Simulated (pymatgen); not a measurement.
# Diffraction lines of MnS₂

Hauerite (MnS₂) in the cubic space group Pa3̄, a = 6.097 Å. The X-ray powder pattern was calculated from the crystal structure from 5° to 50° for Cu Kα₁ radiation (1.5406 Å) (kinematic theory, neutral, spherical atoms, the atoms at rest). Lines under 1 % of the strongest are left out.

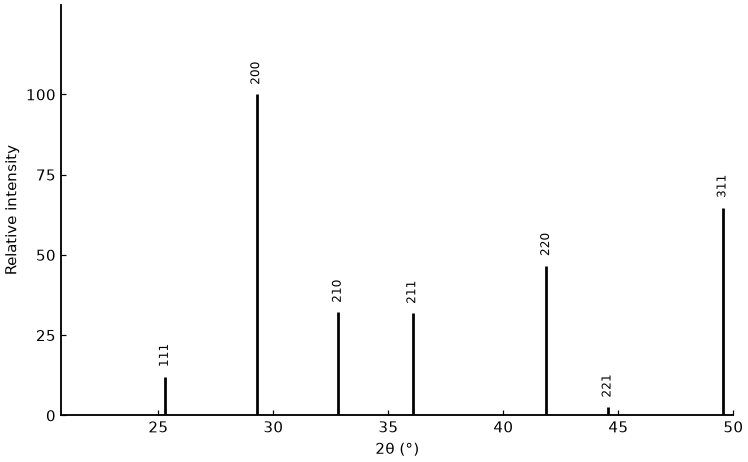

The highest line, (200), stands at 2θ = 29.27° (d = 3.049 Å). The next strongest, (311) at 49.55°, reaches 65 % of it. In a cubic cell a = d√(h² + k² + l²); (200) at 29.27° has d = 3.0485 Å and so gives a = 3.0485 × √4 = 6.097 Å. The first line, (111) at 25.28°, comes from the widest-spaced planes that reflect noticeably, 3.520 Å apart.

Cost of the run (pymatgen, X-ray powder pattern, MnS2): 1.3 s of wall time on 1 thread of Arm Neoverse V2, shared host.
